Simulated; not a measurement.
# ε₂ of BP by LDA, PBE and r²SCAN

BP (space group F4̄3m, No. 216); a = 4.538 Å. The same cell was run with LDA, PBE and r²SCAN on 11 × 11 × 11 k-points, from independent transitions between the bands. The plot shows ε₂.

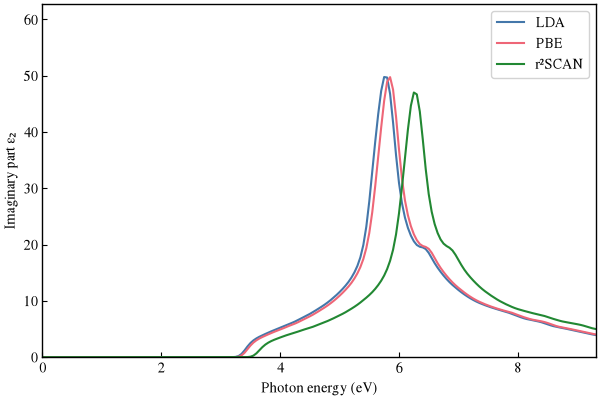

| functional | smallest vertical gap (eV) | ε∞ | one peak of ε₂ (eV) |
| --- | --- | --- | --- |
| LDA | 3.38 | 9.64 | 5.8 |
| PBE | 3.40 | 9.49 | 5.8 |
| r²SCAN | 3.60 | 8.81 | 6.3 |

r²SCAN opens the widest vertical gap, 3.60 eV, 0.22 eV more than LDA, and has the lowest ε∞. Small bumps can be left over from the k-mesh. Excitons are missing, so measured absorption is stronger near its onset. Local fields are left out. With LDA the smallest gap of all, 1.22 eV on the mesh, is indirect; the weak absorption that sets in there needs phonons and is missing here. All of these functionals as a rule give too small a gap.

Values given without a source come from calculations.

Wall times of the underlying runs (SCF and optical response, BP, 2 atoms, k-mesh 8×8×8, dense mesh 11×11×11), all on 2 threads of Arm Neoverse V1, shared host:

| level | cutoff | wall time |
| --- | --- | --- |
| PBE | 420 eV | 7.5 s |
| r2SCAN | 500 eV | 11 s |
| LDA | 420 eV | 7.4 s |
